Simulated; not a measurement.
# Where C_i (4-fold void) puts its levels in the gap of SiC (P6_3mc), part 2 of 2

Aim: at which Fermi levels does C_i (4-fold void) in SiC (P6_3mc) change its charge? The model is a cell of 108 host atoms with 1 C put in.

Place-levels on r2SCAN runs: charge-transition levels and formation energies with image-charge correction and potential alignment at the atomic sites; PAW set soft_1.

So far: The starting structure; Charge states.

**3. Levels against the band edges, r2SCAN**

A charged cell interacts with its images and the background, and its potential has another zero than the host's. place-levels removes the first by a point-charge model, screened by the static dielectric constant since the ions have relaxed around the charge, and the second by comparing potentials at atoms far from the defect.

The host is a run of the defect-free crystal in the same cutoffs, grids and k-points, so that basis and sampling errors cancel in part in the differences. The host is run in a cell of 12 atoms on a matching mesh. Its band edges are searched through the zone by a band path, so the gap is smaller than, or equal to, that on the mesh. Chemical potentials are energies per atom of C (diamond), run with the same functional and cutoff. Carbon is taken as diamond, which semilocal functionals can put about 0.1 eV an atom over graphite.

File levels.point.yaml:

```yaml
host:
  run: host.point.run
states: [qm3_M1.point.run, qm2.point.run, qm1_M1.point.run, q0.point.run, qp1_M1.point.run, qm2_M2.point.run]
geometry_from:
  qm3_M1.point.run: qm3_M1.relax.run
  qm2.point.run: qm2.relax.run
  qm1_M1.point.run: qm1_M1.relax.run
  q0.point.run: q0.relax.run
  qp1_M1.point.run: qp1_M1.relax.run
  qm2_M2.point.run: qm2_M2.relax.run
  host.point.run: host.relax.run
chemical_potentials:
  C:
    energy: -251.553391
    dataset: "<sha256 of the dataset>"
epsilon: [7.09, 7.09, 7.35]
static_epsilon: [10.43, 10.43, 10.95]
vertical:
  - { from: qm3_M1.point.run, to: qm3_M1.point_neutral.run }
  - { from: qm2.point.run, to: qm2.point_neutral.run }
  - { from: qm1_M1.point.run, to: qm1_M1.point_neutral.run }
  - { from: qp1_M1.point.run, to: qp1_M1.point_neutral.run }
  - { from: qm2_M2.point.run, to: qm2_M2.point_neutral.run }
```

On the command line:

```console
$ dft place-levels levels.point.yaml -- --threads 4 --pin off --max-ram 15073MiB
```

Log:

```text
[... repeated set-up lines and file paths are left out, and long positions are rounded to six places ...]
(+1/0) 0.420 eV above the valence edge, 1.948 eV under the conduction edge
(0/-1) 2.256 eV above the valence edge, 0.112 eV under the conduction edge
(-1/-2) 4.022 eV above the valence edge (+4.035 eV without the band-filling correction), in the conduction band; not on the lower envelope
(-2/-3) 3.499 eV above the valence edge (+4.095 eV without the band-filling correction), in the conduction band; not on the lower envelope
(-1/-3) 3.760 eV above the valence edge (+4.065 eV without the band-filling correction), in the conduction band: charges between them are lowest nowhere
formation energy of charge +1: +6.379 eV with the Fermi level at the valence edge
formation energy of charge 0: +6.800 eV with the Fermi level at the valence edge
formation energy of charge -1: +9.056 eV with the Fermi level at the valence edge
formation energy of charge -2: +13.078 eV with the Fermi level at the valence edge
formation energy of charge -3: +16.577 eV with the Fermi level at the valence edge
vertical -3 to 0: no energy, since no alignment is typed
  the change from vertical[0].from (qm3_M1.point.run) to vertical[0].to (qm3_M1.point_neutral.run): by its potential at epsilon [7.09, 7.09, 7.35] it stands at 0.687 0.681 0.123, with an rms radius of about 3.2 Å (1.7 1.7 2.0 Å across the planes of the cell's [...]
vertical -2 to 0: no energy, since no alignment is typed
  the change from vertical[1].from (qm2.point.run) to vertical[1].to (qm2.point_neutral.run): by its potential at epsilon [7.09, 7.09, 7.35] it stands at 0.622 0.710 0.151, with an rms radius of about 2.5 Å (1.5 1.5 1.4 Å across the planes of the cell's [...]
vertical -1 to 0: no energy, since no alignment is typed
  the change from vertical[2].from (qm1_M1.point.run) to vertical[2].to (qm1_M1.point_neutral.run): by its spins about the atoms it stands at 0.558 0.743 0.180, with an rms radius of about 2.2 Å (1.0 1.4 1.3 Å across the planes of the cell's vectors); [...]
vertical +1 to 0: no energy, since no alignment is typed
  the change from vertical[3].from (qp1_M1.point.run) to vertical[3].to (qp1_M1.point_neutral.run): by its spins about the atoms it stands at 0.692 0.832 0.121, with an rms radius of about 2.4 Å (1.3 1.2 1.6 Å across the planes of the cell's vectors); [...]
vertical -2 to 0: no energy, since no alignment is typed
  the change from vertical[4].from (qm2_M2.point.run) to vertical[4].to (qm2_M2.point_neutral.run): by its spins about the atoms it stands at 0.657 0.680 0.133, with an rms radius of about 2.6 Å (1.3 1.5 1.6 Å across the planes of the cell's vectors); [...]
  edges by r2scan, gap 2.368 eV; the host is sampled to repeats of 18.47 Å
  the defect's cells are sampled to repeats of 18.47 Å, like sampling
  charge +1: -48386.5409 eV with its correction of +0.226 eV, at epsilon [10.43, 10.43, 10.95], aligned at sites: +0.0594 eV, mean over 78 atomic sites at or beyond 4.62 Å from the defect at [0.6667, 0.6667, 0.1246], with +0.002764 for the charge's moments [...]
  charge 0: +0.000 eV for its dipole among its images, +0.003 omitted
  charge -1: -48364.9960 eV with its correction of +0.077 eV, at epsilon [10.43, 10.43, 10.95], aligned at sites: +0.0897 eV, mean over 78 atomic sites at or beyond 4.62 Å from the defect at [0.6667, 0.6667, 0.1246], with +0.005977 for the charge's moments [...]
  charge -2: -48351.5266 eV with its correction of +0.467 eV, at epsilon [10.43, 10.43, 10.95], aligned at sites: +0.0994 eV, mean over 78 atomic sites at or beyond 4.62 Å from the defect at [0.6667, 0.6667, 0.1246], with -0.013121 for the charge's moments [...]
  charge -3: -48337.9975 eV with its correction of +1.053 eV, at epsilon [10.43, 10.43, 10.95], aligned at sites: +0.1485 eV, mean over 78 atomic sites at or beyond 4.62 Å from the defect at [0.6667, 0.6667, 0.1246], with +0.009214 for the charge's moments [...]
  states[0] (qm3_M1.point.run): levels filled in part (TS 0.004 eV): its energy is of no whole electron's
  charge -2: states[5] (qm2_M2.point.run) stands 1.070 eV higher, with a moment of 2.00 μB against 0.00
  of states[4] (qp1_M1.point.run): its sublattices stand up to 0.0571 Å off the host's, which by the two runs' forces adds about -0.01 eV to its energy against the host's, and moves the band edges: relax the crystal first, and build the cells on it; [...]
  of states[2] (qm1_M1.point.run): it parts from the run at its places by a charge that spreads by about 1.4 Å along one vector (1.4 Å or more is wide), by the spins about the atoms, where the cell does not tell a trapped carrier from a band state. [...]
  of states[1] (qm2.point.run): it parts from the run at its places by a charge that spreads by about 1.5 Å along one vector (1.4 Å or more is wide), by its potential at epsilon [7.09, 7.09, 7.35], taken for that of held ions (one typed too small widens it), [...]
  of states[0] (qm3_M1.point.run): it parts from the run at its places by a charge that spreads by about 1.7 Å along one vector (1.4 Å or more is wide), by its potential at epsilon [7.09, 7.09, 7.35], taken for that of held ions (one typed too small widens [...]
  of states[5] (qm2_M2.point.run): it parts from the run at its places by a charge that spreads by about 1.5 Å along one vector (1.4 Å or more is wide), by the spins about the atoms, where the cell does not tell a trapped carrier from a band state. [...]
  vertical[0].from (qm3_M1.point.run): levels filled in part (TS 0.004 eV): its energy is of no whole electron's
  of vertical[0].from (qm3_M1.point.run): its sublattices stand up to 0.0291 Å off the host's, which by the two runs' forces adds about +0.02 eV to its energy against the host's, and moves the band edges: relax the crystal first, and build the cells on it; [...]
  vertical[0].to (qm3_M1.point_neutral.run): levels filled in part (TS 0.012 eV): its energy is of no whole electron's
  of vertical[1].from (qm2.point.run): its sublattices stand up to 0.0282 Å off the host's, which by the two runs' forces adds about -0.02 eV to its energy against the host's, and moves the band edges: relax the crystal first, and build the cells on it; [...]
  vertical[1].to (qm2.point_neutral.run): levels filled in part (TS 0.011 eV): its energy is of no whole electron's
  of vertical[2].from (qm1_M1.point.run): its sublattices stand up to 0.0211 Å off the host's, which by the two runs' forces adds about +0.01 eV to its energy against the host's, and moves the band edges: relax the crystal first, and build the cells on it; [...]
  of vertical[3].from (qp1_M1.point.run): its sublattices stand up to 0.0571 Å off the host's, which by the two runs' forces adds about -0.01 eV to its energy against the host's, and moves the band edges: relax the crystal first, and build the cells on it; [...]
  of vertical[4].from (qm2_M2.point.run): stability_check_not_made; [...]
```

It took 0.86 s on 4 threads of Arm Neoverse V2, shared host.

Levels between the charges placed, in eV above the valence top:

|  | gap (eV) | (+1/0) | (0/−1) | (−1/−2) | (−2/−3) |
| --- | --- | --- | --- | --- | --- |
| r2SCAN | 2.37 | 0.42 | 2.26 | 4.02 | 3.50 |

Corrections by state:

| charge | moment (μB) | image terms and alignment (eV) | band filling (eV) | ε used | over the lowest of its charge, as the program ranks them, band filling apart (eV) |
| --- | --- | --- | --- | --- | --- |
| +1 | 1.0 | 0.226 | - | principal values (10.43, 10.43, 10.95) | 0.000 |
| 0 | 0.0 | 0.000 | - | - | 0.000 |
| −1 | 1.0 | 0.077 | - | principal values (10.43, 10.43, 10.95) | 0.000 |
| −2 | 0.0 | 0.467 | -0.013 | principal values (10.43, 10.43, 10.95) | 0.000 |
| −3 | 1.0 | 1.053 | -0.609 | principal values (10.43, 10.43, 10.95) | 0.000 |
| −2 | 2.0 | 0.450 | - | principal values (10.43, 10.43, 10.95) | 1.070 |

The charged structures listed were also run neutral, and place-levels reads from each pair, by the potential or the spins, how wide the charge is by which they differ; that can be the carrier of either run.

| charge | rms radius (Å) | spread where it is widest against the cell (Å) | wide from (Å) | reading |
| --- | --- | --- | --- | --- |
| +1 | 2.4 | 1.27 | 1.39 | narrow |
| −1 | 2.2 | 1.42 | 1.39 | wide |
| −2 | 2.5 | 1.52 | 1.39 | wide |
| −3 | 3.2 | 1.72 | 1.39 | wide |

The neutral runs of these pairs need not share the spin of the lowest neutral state, and very wide values only mean spread over the cell.

From the program's caveats on the states, each cut to its opening words:

- charge +1 (1 μB): its sublattices stand up to 0.0571 Å off the host's, which by the two runs' forces adds about -0.01 eV to its energy against the host's, and moves the band [...]
- charge +1 (1 μB), −1 (1 μB), −3 (1 μB), −2 (2 μB): flagged: stability check not made
- charge −1 (1 μB): it parts from the run at its places by a charge that spreads by about 1.4 Å along one vector (1.4 Å or more is wide), by the spins about the atoms, where the [...]
- charge −1 (1 μB): its sublattices stand up to 0.0211 Å off the host's, which by the two runs' forces adds about +0.01 eV to its energy against the host's, and moves the band [...]
- charge −2: it parts from the run at its places by a charge that spreads by about 1.5 Å along one vector (1.4 Å or more is wide), by its potential at epsilon [7.09, 7.09, [...]
- charge −2: a band-filling correction moves a carrier to the host's band edge, which changes its energy by -0.013 eV
- charge −2: its sublattices stand up to 0.0282 Å off the host's, which by the two runs' forces adds about -0.02 eV to its energy against the host's, and moves the band [...]
- charge −3 (1 μB): it parts from the run at its places by a charge that spreads by about 1.7 Å along one vector (1.4 Å or more is wide), by its potential at epsilon [7.09, 7.09, [...]
- charge −3 (1 μB): a band-filling correction moves a carrier to the host's band edge, which changes its energy by -0.609 eV
- charge −3 (1 μB): its sublattices stand up to 0.0291 Å off the host's, which by the two runs' forces adds about +0.02 eV to its energy against the host's, and moves the band [...]
- charge −2 (2 μB): it parts from the run at its places by a charge that spreads by about 1.5 Å along one vector (1.4 Å or more is wide), by the spins about the atoms, where the [...]

The host's formation energy from the elements is -0.356 eV per atom; it sets how far the chemical potentials can move.

Limit set by the element alone; other compounds of these elements are not counted. Chemical potentials from the elements' reference states: C 0.00 eV, Si -0.71 eV. Formation energies (C-rich), with the Fermi level at the valence top and at the conduction bottom (gap 2.37 eV):

| charge | at valence top (eV) | at conduction bottom (eV) | correction included (eV) |
| --- | --- | --- | --- |
| +1 | 6.38 | 8.75 | 0.23 |
| 0 | 6.80 | 6.80 | 0.00 |
| −1 | 9.06 | 6.69 | 0.08 |
| −2 | 13.08 | 8.34 | 0.45 |
| −3 | 16.58 | 9.47 | 0.44 |

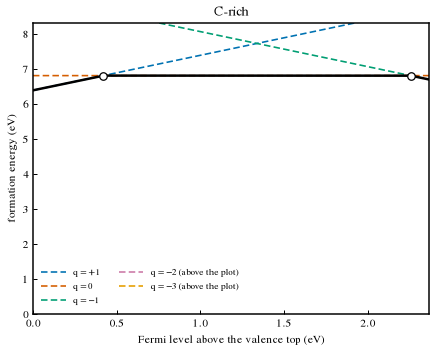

Formation energy against Fermi level; the thick line follows the lowest charge state and circles mark the transition levels.

Limit set by the element alone; other compounds of these elements are not counted. Chemical potentials from the elements' reference states: Si 0.00 eV, C -0.71 eV. Formation energies (Si-rich), with the Fermi level at the valence top and at the conduction bottom (gap 2.37 eV):

| charge | at valence top (eV) | at conduction bottom (eV) | correction included (eV) |
| --- | --- | --- | --- |
| +1 | 7.09 | 9.46 | 0.23 |
| 0 | 7.51 | 7.51 | 0.00 |
| −1 | 9.77 | 7.40 | 0.08 |
| −2 | 13.79 | 9.05 | 0.45 |
| −3 | 17.29 | 10.18 | 0.44 |

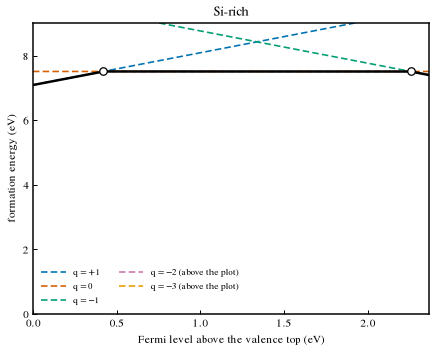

Formation energy against Fermi level; the thick line follows the lowest charge state and circles mark the transition levels.

Charge transition levels, in eV, zero at the valence-band top of the host:

|  | conduction bottom | valence top |
| --- | --- | --- |
| C_i (4-fold void) | 2.37 | 0.00 |

|  | level | energy (eV) |
| --- | --- | --- |
| C_i (4-fold void) | (+1/0) | 0.42 |
| C_i (4-fold void) | (0/−1) | 2.26 |

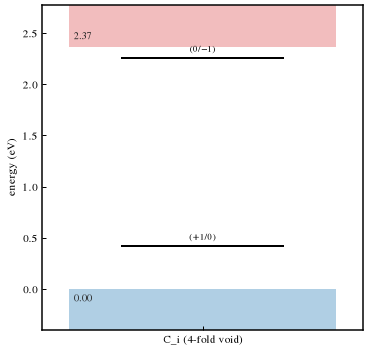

Charge transition levels. Shaded: valence and conduction bands.

**4. The same at the relaxations' own k-points**

The relaxations' own energies give the levels at their sampling, for comparison.

File levels.relax_mesh.yaml:

```yaml
host:
  run: host.relax.run
states: [qm3_M1.relax.run, qm2.relax.run, qm1_M1.relax.run, q0.relax.run, qp1_M1.relax.run, qm2_M2.relax.run]
chemical_potentials:
  C:
    energy: -251.553391
    dataset: "<sha256 of the dataset>"
```

On the command line:

```console
$ dft place-levels levels.relax_mesh.yaml -- --threads 4 --pin off --max-ram 15073MiB
```

Log:

```text
(+1/0) 0.392 eV above the valence edge, 1.986 eV under the conduction edge
(0/-1) 2.568 eV above the valence edge, in the conduction band
[...]
formation energy of charge +1: +6.519 eV with the Fermi level at the valence edge
formation energy of charge 0: +6.911 eV with the Fermi level at the valence edge
formation energy of charge -1: +9.479 eV with the Fermi level at the valence edge
formation energy of charge -2: +13.133 eV with the Fermi level at the valence edge
formation energy of charge -3: +16.768 eV with the Fermi level at the valence edge
  edges by r2scan, gap 2.378 eV; the host is sampled to repeats of 16.00 Å
[... the lines on each state left out ...]
```

It took 0.22 s on 4 threads.

Levels between neighbouring charges, in eV above the valence top:

|  | gap (eV) | (+1/0) | (0/−1) | (−1/−2) | (−2/−3) |
| --- | --- | --- | --- | --- | --- |
| one point at (¼, ¼, ¼) | 2.38 | 0.39 | 2.57 | 3.65 | 3.64 |
| a 2×2×2 shifted mesh | 2.37 | 0.42 | 2.26 | 4.02 | 3.50 |

Going from one point at (¼, ¼, ¼) to a 2×2×2 shifted mesh moves the levels that carry no band-filling term by up to 0.31 eV and formation energies against the elements by up to 0.42 eV; band-filling terms, which differ between samplings, are in these energies.

**5. Results**

| Property | Result |
| --- | --- |
| gap of the host | 2.37 eV (r2SCAN) |
| level (plus 1/0) | 0.42 eV above the valence top |
| level (0/minus 1) | 2.26 eV above the valence top |
| level (minus 1/minus 2) | 4.02 eV above the valence top, past the conduction bottom, not a change between lowest states (4.04 eV above the valence top without the band-filling term) |
| level (minus 2/minus 3) | 3.50 eV above the valence top, past the conduction bottom, not a change between lowest states (4.09 eV above the valence top without the band-filling term) |
| lowest of the charges placed, just above the valence top (0.02 eV) | +1 |
| lowest of the charges placed, just below the conduction bottom (0.02 eV) | −1 |
| lowest formation energy at mid-gap of the charges run, C-rich | 6.80 eV |
| lowest formation energy at mid-gap of the charges run, Si-rich | 7.51 eV |

**Reading.** Of the charges placed (−3, −2, −1, 0 and +1), the lowest changes at 0.42 eV (+1/0) and 2.26 eV (0/−1) above the valence top, in a gap of 2.37 eV. (0/−1) lies 0.11 eV from a band edge, less than the doubt on such levels. Charges above +1 were not placed, so these runs say nothing of levels that involve them. States placed: +1 at 1 μB; 0 at 0 μB; −1 at 1 μB; −2 at 0 μB and 2 μB; −3 at 1 μB. Other spin states or structures, where not listed, weren't placed. The program finds carriers beyond a band edge of the host and adds a band-filling term at charge −3 (-0.61 eV) and −2 (-0.01 eV); steps to such a charge show no bound level, and a defect level inside a band would be read the same way. At charge −1, 0 and +1 the atom put in ends up to 1.5 Å from its starting place, so the name tells the start alone and the levels can join different sites. Going from one point at (¼, ¼, ¼) to a 2×2×2 shifted mesh moves the levels that carry no band-filling term by up to 0.31 eV and formation energies against the elements by up to 0.42 eV; band-filling terms, which differ between samplings, are in these energies. What this leaves open: r2SCAN makes the gap too small and tends to spread out bound carriers; force components of up to 0.33 eV/Å remain in a run at the final settings.

Computed beside measured:

```
                             quantity  measured           r2SCAN
band gap (least gap of the host) (eV)      3.03  2.37 (-0.66 eV)
```

Measured values from arxiv:1806.04908 (2018).

Verdict: The band gap is off by -0.66 eV: a clear miss. Local and semilocal functionals usually give gaps below the measured ones. Zero-point and thermal motion shift the measured gap.

[Logs are printed without paths, hosts, clocks, repeated set-up lines and the standing remarks that a program may print on its own settings, such as how far it seeks lower states.]

[Hosts, paths, dates, database ids (printed as entryN), source tags and the programs' standing remarks are cut or masked in the printed files.]

[Where a table of states has a column of steps, it counts the stored structures, which are thinned; the runs took as many ionic steps or more.]

[A defect's name tells the site on which it was built; relaxed atoms can leave that site.]

[For some hosts the program warned that the k-mesh of the response run may be too coarse for force constants and the static dielectric constant; such warnings are not shown here.]
